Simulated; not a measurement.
# TaN (P-6m2): in-plane stress against strain, fitted and tested on a withheld row

System: TaN (P-6m2), 1 N and 1 Ta in the cell. From the study “TaN (P-6m2) under biaxial strain in the (0001) plane, that of a and b”.

Method: DFT LDA, scalar-relativistic, plane waves, PAW; PAW set soft_1. Settings shared by all rows: cutoff 420 eV. Spin-orbit coupling is left out, which can matter for the heavy elements here. The PAW files were made for PBE; the program adapts parts of them to the functional of the run, but their partial waves stay those of PBE, an approximation that was not tested in this session. Only the zone centre was solved, so an instability at another wavevector cannot show here.

Stress is positive in compression; energies are extrapolated to zero smearing, and E0 is that at rest; the edges not held and the atoms are relaxed in each cell; all runs use 18×18×16 k points and Methfessel-Paxton smearing of 0.2 eV.

The table, with one value held back:

| strain (%) | in-plane stress (GPa) |
| --- | --- |
| -4 | 40.20 |
| -3 | 29.04 |
| -2 | ? |
| -1 | 8.97 |
| 0 | 0.00 |
| 1 | -8.30 |
| 2 | -15.94 |
| 3 | -22.97 |
| 4 | -29.40 |

Q: What in-plane stress should the row at strain = -2 % hold? Fit a suitable law to the other rows.

**Law.** Hooke's law makes the stress proportional to the strain at first, and higher-order elasticity bends the line, so a cubic is fitted; stress is positive in compression. In symbols, σ = c0 + c1 x + c2 x² + c3 x³, x in %, with in-plane stress in GPa.

**Fit.** Least squares on 8 rows gives c0 = -0.0013749, c1 = -8.6279, c2 = 0.33755 and c3 = -0.0045055.

| strain (%) | computed | fit | computed − fit |
| --- | --- | --- | --- |
| -4 | 40.20 | 40.199 | 0.001 |
| -3 | 29.04 | 29.042 | -0.002 |
| -1 | 8.97 | 8.969 | 0.001 |
| 0 | 0.00 | -0.001 | 0.001 |
| 1 | -8.30 | -8.296 | -0.004 |
| 2 | -15.94 | -15.943 | 0.003 |
| 3 | -22.97 | -22.969 | -0.001 |
| 4 | -29.40 | -29.401 | 0.001 |

The slope at zero strain gives a biaxial modulus of −100 c1 = 863 GPa in the (0001) plane, that of a and b.

**Prediction.** At strain = -2 % the law predicts 18.641 GPa. The computed value is 18.63 GPa, 0.011 below the prediction (0.1 % of it). The row lies between fitted rows, so this is an interpolation. The miss is 5.2 times the rms residual of the fit, 0.002.

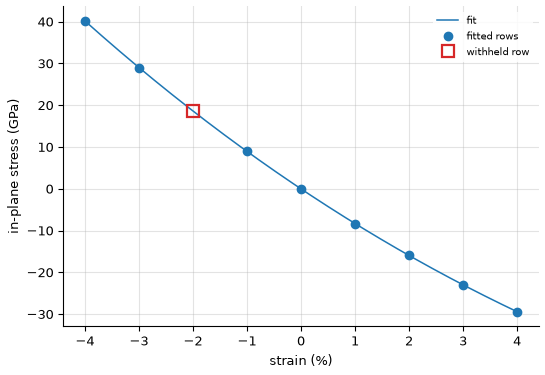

The rows, the fitted law and the withheld row.

Wall times in the study that this comes from, which may hold more runs than are used here (LDA, TaN, 2 atoms, cutoff 420 eV), all on 4 threads of Arm Neoverse V2, shared host:

| run | k-mesh | runs | wall time |
| --- | --- | --- | --- |
| cell relaxation | 9×9×8 | 1 | 2.5 s |
| cell relaxation | 18×18×14 | 1 | 7.4 s |
| cell relaxation | 18×18×16 | 9 | 7.8 to 13 s each |
| DFPT phonons | 18×18×16 | 9 | 19 to 22 s each |

[Hosts, paths, dates, database ids (printed as entryN), source tags and the programs' standing remarks are cut or masked in the printed files.]
